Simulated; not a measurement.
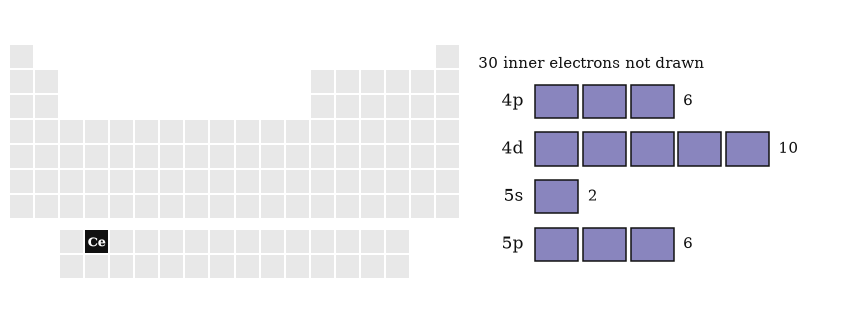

Fig. 1: Left, the place of cerium in the periodic table; right, the outer shells as the input fills them: a box for each of the 2l + 1 orbitals, shaded by the share of the shell that is filled, with the electron count at the right.

# Run report: Ce⁴⁺, atomic calculation

- system: Ce⁴⁺ (Z = 58, 54 electrons) in the configuration [Xe].
- method: scalar-relativistic Kohn-Sham, LDA (Slater exchange, Perdew-Wang correlation), spin-polarised, spherical densities, point nucleus (the in-house radial solver)

## Input
```
Z 58
configuration [Xe]
relativity scalar-relativistic
functional lda,pw
spin polarised
nucleus point
c 137.035999084
```

Energies in input and log are in hartree, lengths in bohr.

## The program's output
```
1s      1   1.0000       -1480.03793043
2s      1   1.0000        -238.40692392
2p      1   3.0000        -213.78961927
3s      1   1.0000         -52.65665761
3p      1   3.0000         -44.82732810
3d      1   5.0000         -33.67477389
4s      1   1.0000         -11.94315654
4p      1   3.0000          -9.37494250
4d      1   5.0000          -5.67358263
5s      1   1.0000          -2.90750513
5p      1   3.0000          -2.21380336
1s      2   1.0000       -1480.03793043
2s      2   1.0000        -238.40692392
2p      2   3.0000        -213.78961927
3s      2   1.0000         -52.65665761
3p      2   3.0000         -44.82732810
3d      2   5.0000         -33.67477389
4s      2   1.0000         -11.94315654
4p      2   3.0000          -9.37494250
4d      2   5.0000          -5.67358263
5s      2   1.0000          -2.90750513
5p      2   3.0000          -2.21380336
Etot -8851.128223443067
Ekin 9379.867044699102
Encl -21360.097542330393
Eh 3330.2268818646958
Exc -201.1246076764711
err 4.0766077700624107e-10
it 14
```

## Slater integrals of the outer shells (hartree)

| integral | value |
| --- | --- |
| F0(5p,5p) | 0.5477 |
| F2(5p,5p) | 0.2974 |
| F0(5p,5s) | 0.5782 |
| G1(5p,5s) | 0.3909 |
| F0(5p,4d) | 0.6783 |
| F2(5p,4d) | 0.2036 |
| G1(5p,4d) | 0.0590 |
| G3(5p,4d) | 0.0578 |

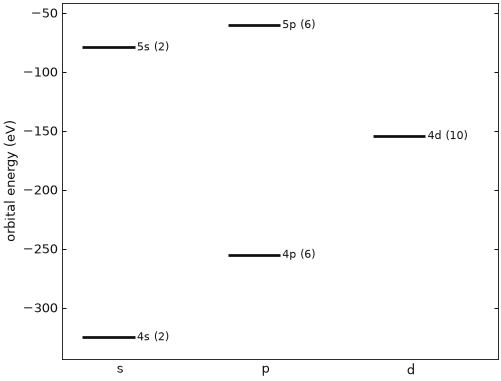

Fig. 2: The outer levels are drawn by angular momentum (occupations in brackets). The highest occupied level is 5p at −60.2 eV. From the top down the occupied levels run 5p (−60.2 eV), 5s (−79.1 eV), 4d (−154.4 eV), 4p (−255.1 eV), 4s (−325.0 eV). The semi-empirical ionisation energy (NIST) is 65.5 eV; minus the highest level, 60.2 eV, lies 8.1 % below it.

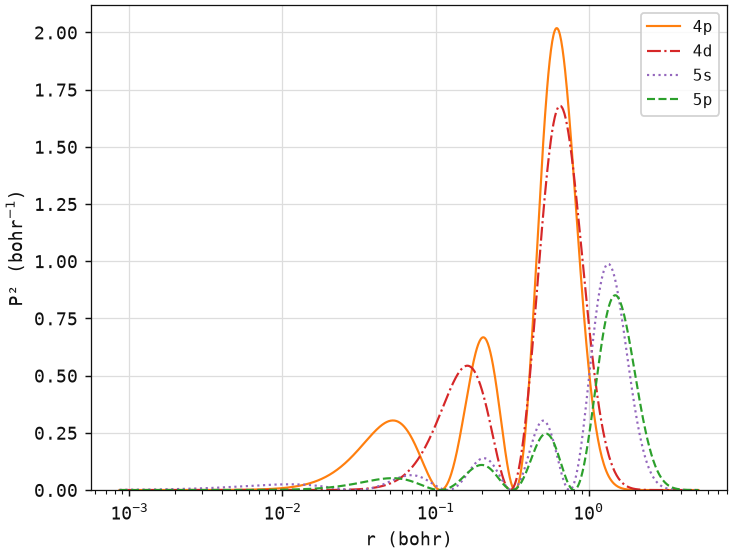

Fig. 3: The radial probability densities P² of 4p, 5s, 4d and 5p. 4p: outer maximum at 0.618 bohr, ⟨r⟩ = 0.672 bohr, 2 nodes, eigenvalue −255.1 eV; 4d: outer maximum at 0.649 bohr, ⟨r⟩ = 0.737 bohr, 1 node, eigenvalue −154.4 eV; 5s: outer maximum at 1.34 bohr, ⟨r⟩ = 1.46 bohr, 4 nodes, eigenvalue −79.1 eV; 5p: outer maximum at 1.49 bohr, ⟨r⟩ = 1.64 bohr, 3 nodes, eigenvalue −60.2 eV.

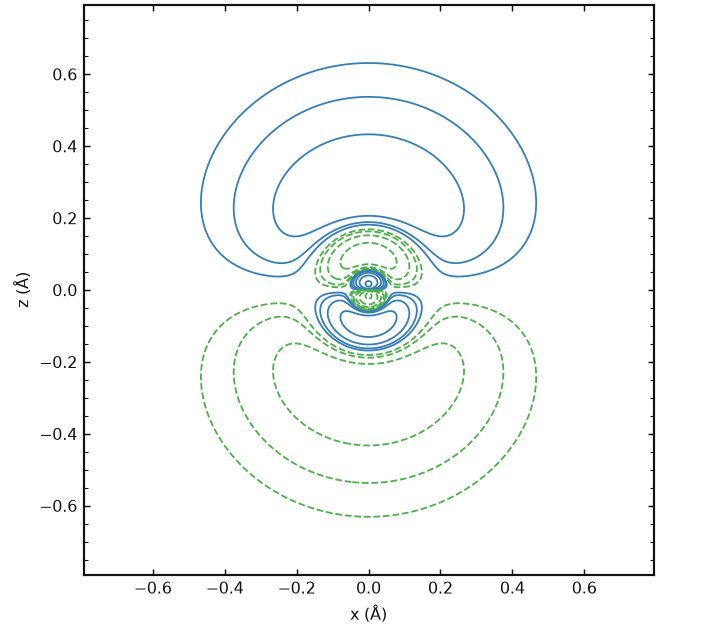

Fig. 4: The 4p(z) orbital. In the xz plane through the nucleus, contours of ψ are drawn, solid for positive and dashed for negative values, each about twice the one before. (1 bohr = 0.529 Å.) The radial function comes from the spherical calculation and is multiplied by a real spherical harmonic; the overall sign is chosen so that the largest lobe of P(r) is positive; at the scalar-relativistic level it is the large component. It has the nodal plane xy and 2 radial nodes, at r = 0.108 and 0.330 bohr. The outermost maximum of P² lies at 0.618 bohr, ⟨r⟩ = 0.672 bohr, 90 % of the charge lies within 0.977 bohr, and the eigenvalue is −255.1 eV, with 6 electrons in the shell.

## Key numbers

```
                       quantity                      value
                        outcome                  converged
                   total energy         −8851.1282 hartree
                 kinetic energy          9379.8670 hartree
        electron–nucleus energy        −21360.0975 hartree
                 Hartree energy          3330.2269 hartree
    exchange–correlation energy        −201.124608 hartree
radius at density 0.001 e/bohr³                  3.30 bohr
                 SCF iterations                         14
                       hardware  1 CPU thread, shared host
```

Timing: the run behind this took 0.2 s of wall time on one thread (processor not recorded).
